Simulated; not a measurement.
# H_i (bond centre, by S) in CdS (F-43m): charge-transition levels and formation energies, part 2 of 2

Aim: at which Fermi levels does H_i (bond centre, by S) in CdS (F-43m) change its charge? The model is a cell of 54 host atoms with 1 H put in.

Place-levels on r2SCAN runs: charge-transition levels and formation energies with image-charge correction and potential alignment at the atomic sites; PAW set soft_1.

So far. Step 3 (Levels against the band edges, r2SCAN): Under r2SCAN the gap is 1.54 eV, (+1/0) 1.55 (outside the gap) (with band filling), (0/−1) 1.55 (outside the gap) (with band filling) eV.

## 3. Levels against the band edges, r2SCAN (continued)

Limit set by the element alone; other compounds of these elements are not counted. Chemical potentials from the elements' reference states: S 0.00 eV, Cd -1.61 eV, H 0.00 eV. Formation energy by charge state (S-rich; gap 1.54 eV):

```
charge  at valence top (eV)  at conduction bottom (eV)  correction included (eV)
    +1                -0.18                       1.36                      0.20
     0                 1.38                       1.38                     -0.75
    −1                 2.92                       1.39                     -1.72
```

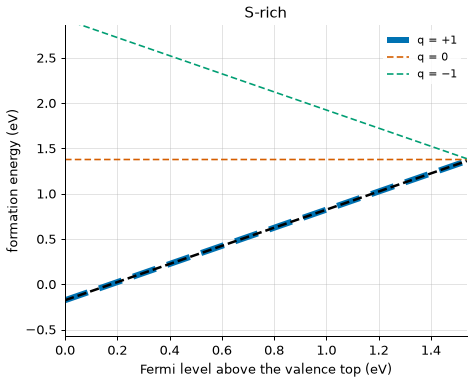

Formation energy against Fermi level; the thick line follows the lowest charge state.

## 4. The same at the relaxations' own k-points

The relaxations' own energies give the levels at their sampling, for comparison.

levels.relax_mesh.yaml reads:

```yaml
host:
  run: host.relax.run
states: [qm1.relax.run, q0_M1.relax.run, qp1.relax.run]
chemical_potentials:
  H:
    energy: -15.945394
    dataset: "<sha256 of the dataset>"
```

Command:

```console
dft place-levels levels.relax_mesh.yaml -- --threads 4 --pin off --max-ram 15073MiB
```

Numbers of over 12 decimals in the logs are rounded to 6 here.

The program printed:

```text
[...]
formation energy of charge +1: -0.132 eV with the Fermi level at the valence edge
formation energy of charge 0: +1.408 eV with the Fermi level at the valence edge
formation energy of charge -1: +2.944 eV with the Fermi level at the valence edge
  edges by r2scan, gap 1.518 eV; the host is sampled to repeats of 12.47 Å
[... the lines on each state left out ...]
```

The job ended after 0.09 s (4 threads of Arm Neoverse V2, shared host).

Levels between neighbouring charges, in eV above the valence top:

```
                        gap (eV)  (+1/0)  (0/−1)
one point at (¼, ¼, ¼)      1.52    1.54    1.54
  a 2×2×2 shifted mesh      1.54    1.55    1.55
```

Going from one point at (¼, ¼, ¼) to a 2×2×2 shifted mesh moves formation energies against the elements by up to 0.04 eV; band-filling terms, which differ between samplings, are in these energies.

## 5. Levels against the band edges, PBEsol

PBEsol on the same structure is run to see how far the result rests on the functional, though not on the errors that semilocal functionals share.

qm1.pbesol/input.yaml reads:

```yaml
crystal:
  checkpoint: "../qm1.relax.run"
  host: checkpoint
total_charge: -1
basis:
  ecutwfc: 420
  xc_grid: 2
hamiltonian:
  xc: pbesol
  pseudopotentials: { kind: paw, paw: { folder: soft_1 }, xc_functional: pbe }
kpoints:
  mp_grid: { grid: [2, 2, 2], shift: [0.5, 0.5, 0.5] }
scf:
  occupations: { method: fermi_dirac, width: 0.01 }
  max_iter: 60
output:
  forces: true
  eigenvalues: true
  charged_corrections:
    epsilon: 6.49
    static_epsilon: 10.34
    defect_position: [0.291667, 0.625, 0.625]
checkpoint:
  write: "../qm1.pbesol.run"
  compress: false
  write_wavefunctions: false
  write_every: 100000
```

It took 2.4 min on 4 threads; peak memory 9 GiB.

levels.pbesol.yaml reads:

```yaml
host:
  run: host.pbesol.run
states: [qm1.pbesol.run, q0_M1.pbesol.run, qp1.pbesol.run]
geometry_from:
  qm1.pbesol.run: qm1.relax.run
  q0_M1.pbesol.run: q0_M1.relax.run
  qp1.pbesol.run: qp1.relax.run
  host.pbesol.run: host.relax.run
chemical_potentials:
  H:
    energy: -15.609228
    dataset: "<sha256 of the dataset>"
```

Command:

```console
dft place-levels levels.pbesol.yaml -- --threads 4 --pin off --max-ram 15073MiB
```

The program printed:

```text
[...]
formation energy of charge +1: -0.248 eV with the Fermi level at the valence edge
formation energy of charge 0: +0.718 eV with the Fermi level at the valence edge
formation energy of charge -1: +1.683 eV with the Fermi level at the valence edge
  edges by pbesol, gap 0.953 eV; the host is sampled to repeats of 24.94 Å
[... the lines on each state left out ...]
```

Run time: 0.16 s. Hardware: 4 threads.

Under PBEsol the gap is 0.95 eV, (+1/0) 0.97 (outside the gap) (with band filling), (0/−1) 0.97 (outside the gap) (with band filling) eV.

## 6. The ladder

Levels between neighbouring charges, in eV above each run's own valence top:

```
                                                 gap (eV)  (+1/0)  (0/−1)  CPU time a state at this stage (restarts are quicker than cold starts)
                     r2SCAN, 2×2×2 shifted mesh      1.54    1.55    1.55                                                                  27 min
PBEsol on r2SCAN structures, 2×2×2 shifted mesh      0.95    0.97    0.97                                                                  14 min
```

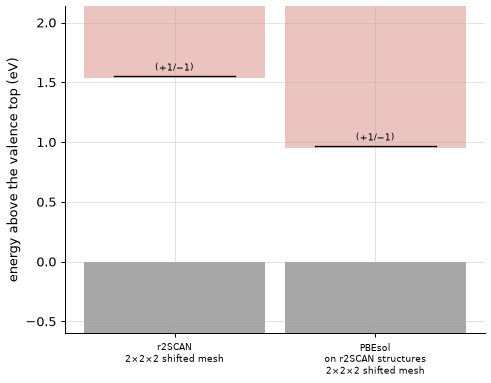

Levels between stable charges at each rung, each against its own band edges (shaded).

## 7. Results

```
gap of the host                                                          : 1.54 eV (r2SCAN)
level (plus 1/0)                                                         : 1.55 eV above the valence top, past the conduction bottom, not a change between lowest states (2.31 eV above the valence top without the band-filling term)
level (0/minus 1)                                                        : 1.55 eV above the valence top, past the conduction bottom, not a change between lowest states (2.53 eV above the valence top without the band-filling term)
lowest of the charges placed, just above the valence top (0.02 eV)       : +1
lowest of the charges placed, just below the conduction bottom (0.02 eV) : +1
lowest formation energy at mid-gap of the charges run, Cd-rich           : 0.59 eV
lowest formation energy at mid-gap of the charges run, S-rich            : 0.59 eV
```

What this shows: Of the charges placed (−1, 0 and +1), +1 is the lowest from 0.02 eV above the valence top to 0.02 eV below the conduction bottom, a gap of 1.54 eV. Charges above +1 were not placed, so these runs say nothing of levels that involve them. States placed: +1 at 0 μB; 0 at 1 μB; −1 at 0 μB. Other spin states or structures, where not listed, weren't placed. The program finds carriers beyond a band edge of the host and adds a band-filling term at charge −1 (-1.74 eV) and 0 (-0.75 eV); steps to such a charge show no bound level, and a defect level inside a band would be read the same way. H is taken at its element; compounds, which aren't counted here, bound the chemical potentials and would shift these formation energies. Going from one point at (¼, ¼, ¼) to a 2×2×2 shifted mesh moves formation energies against the elements by up to 0.04 eV; band-filling terms, which differ between samplings, are in these energies. Keep in mind: r2SCAN makes the gap too small and tends to spread out bound carriers; spin–orbit coupling, which can matter with heavy atoms, is left out.

[Logs are printed without paths, hosts, clocks, repeated set-up lines and the standing remarks that a program may print on its own settings, such as how far it seeks lower states.]

[Hosts, paths, dates, database ids (printed as entryN), source tags and the programs' standing remarks are cut or masked in the printed files.]

[Where a table of states has a column of steps, it counts the stored structures, which are thinned; the runs took as many ionic steps or more.]

[A defect's name tells the site on which it was built; relaxed atoms can leave that site.]

[For some hosts the program warned that the k-mesh of the response run may be too coarse for force constants and the static dielectric constant; such warnings are not shown here.]
